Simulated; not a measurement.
# LiCuO₂: magnetic order against temperature

LiCuO₂, trigonal, space group P3m1 (No. 156), with a = 2.968 Å and c = 5.090 Å. Classical Heisenberg spins (400 of them), simulated by Monte Carlo with exchange couplings computed with PBEsol with a Hubbard term (U − J = 6.0 eV on Cu, a chosen value on which the result depends).

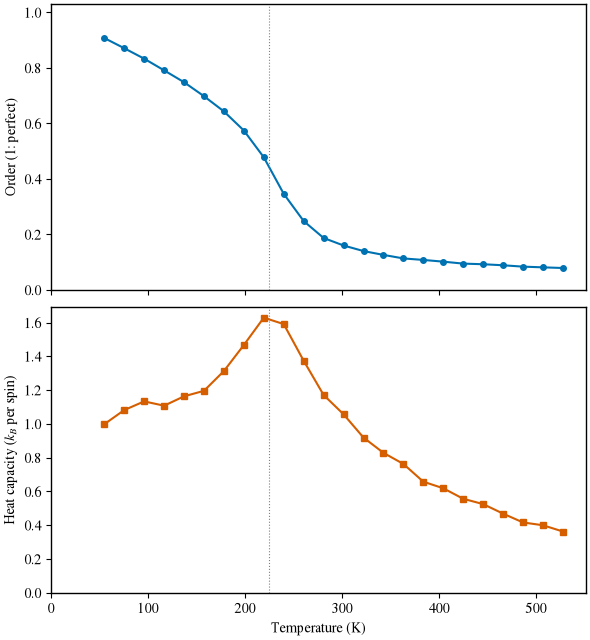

The heat capacity peaks near 225 K, where the antiferromagnetic order breaks down; the grid of temperatures makes this uncertain by some 21 K. Mean-field theory with the same couplings puts the transition at 459 K, about 100 % higher, because it leaves out the fluctuations of neighbouring spins. Couplings and temperature belong to the order that was computed; the real material may order differently. Above the peak a little order remains because the simulated piece of crystal is finite, and the scatter of the points is statistical. Towards low temperature the heat capacity tends to one k_B per spin, not to zero: the spins are classical vectors.

Whether LiCuO₂ takes this structure at room conditions isn't tested here.

Measured cost: 40 min on 2 threads of Arm Neoverse V1, shared host (SCF, exchange couplings and bands, from a saved state, PBEsol+U, spin-polarised, LiCuO2, 8 atoms, k-mesh 10×10×3, cutoff 420 eV). The earlier runs whose files it reads are not counted.
